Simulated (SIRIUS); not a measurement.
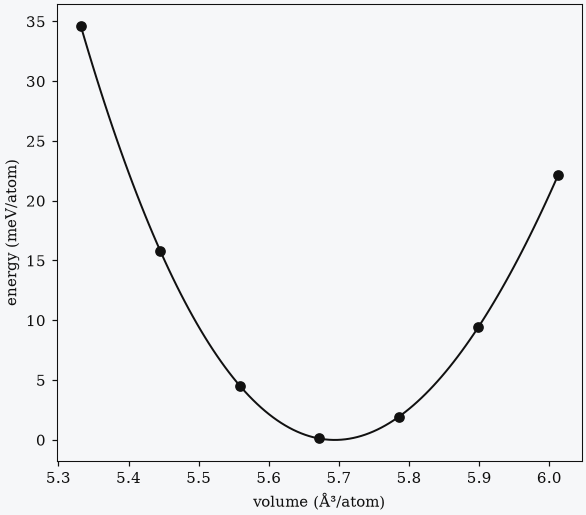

How it was computed, with SIRIUS 7.12.0: all-electron LAPW DFT, no spin polarisation; energies at scaled volumes of the given cell, shape and fractions fixed, counted from the fit's minimum, third-order Birch-Murnaghan fit. Level: PBE.

- k mesh: 13×13×13
- occupations: Fermi–Dirac
- smearing width: 0.05 eV
- potentials: all electron FP LAPW
- program settings: basis apw+lo standard, gk cutoff 4.86 1/bohr, pw cutoff 25 1/bohr

Cell as given: a = 2.522 Å, b = 2.522 Å, c = 2.522 Å, α = 60.00°, β = 60.00°, γ = 60.00°; 2 atoms.

Figure. Energy against volume for C, space group Fd-3m (No. 227).

A third-order Birch–Murnaghan fit gives V0 = 5.69 Å³/atom, B0 = 434 GPa and B′ = 3.7. The energy is 34.64 meV/atom at volume 5.3315 Å³/atom and 22.17 meV/atom at 6.0122 Å³/atom; the lowest computed point is at volume 5.6718 Å³/atom (0.17 meV/atom), and no other minimum shows.

The PBE equation of state behind this (2 atoms in its input) took 3.2 min of wall time on one thread of Arm Neoverse V2. The host was shared, so the time is rough.
